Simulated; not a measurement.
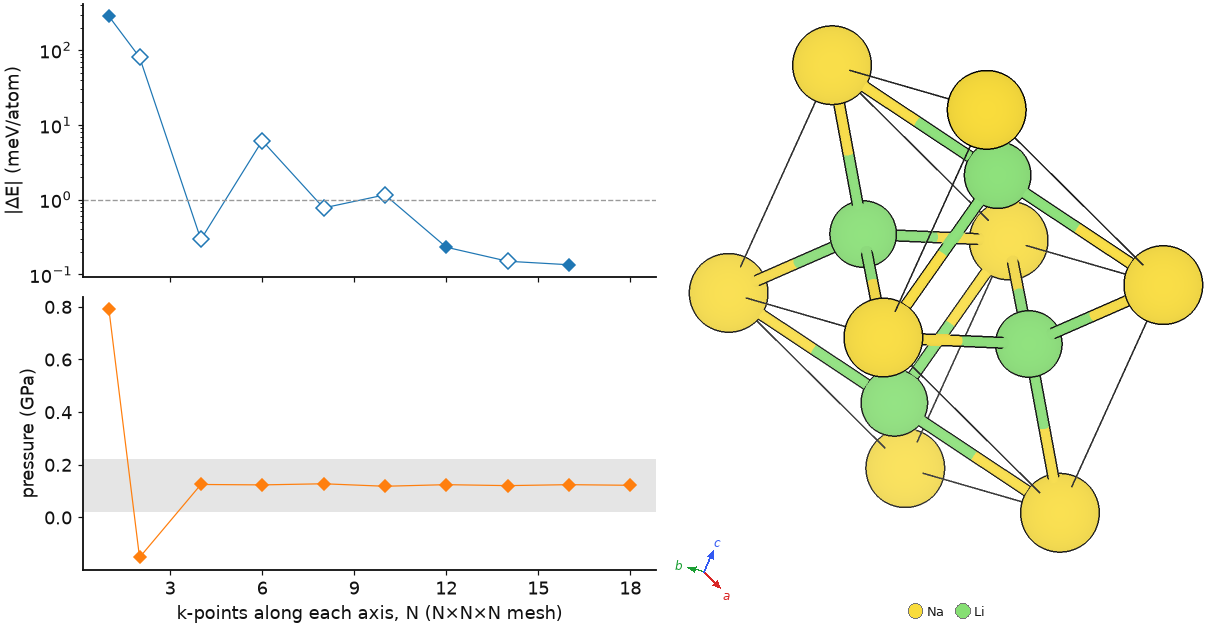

Beside the plot: the structure.

Convergence test: the k-point mesh is varied and all else is held.
- system: NaLi₃ (I4/mmm, 4 atoms in the cell)
- method: DFT r2SCAN, scalar-relativistic, plane waves, PAW; cutoff 500 eV, Gaussian smearing of 0.1 eV
ΔE is the free energy less its value at the densest setting, 18×18×18.
Dashed lines or grey bands mark the tolerance: 1 meV/atom and 0.1 GPa.
On logarithmic panels, open markers lie below the reference value and filled ones above.

**What is enough for the free energy to 1 meV/atom?**

The free energy is within 1 meV/atom of the densest setting's value from 12×12×12 on. The agreement at 4×4×4 and 8×8×8 is by chance. It is off by 280 meV/atom at 1×1×1, 6.2 meV/atom at 6×6×6 and 1.2 meV/atom at 10×10×10 (on both sides of it). The system is metallic at this level.

**And the pressure, to 0.1 GPa?**

The pressure is within 0.1 GPa of the densest setting's value from 4×4×4 on. It is 0.79 GPa at 1×1×1, −0.15 GPa at 2×2×2 and 0.12 GPa at 18×18×18.

Cost: 10 timed runs behind this (r2SCAN single point; inputs of 4 atoms) took 1.3 to 15 s of wall time each (median 3.3 s), on 2 threads (processor not recorded). The program was a development build.
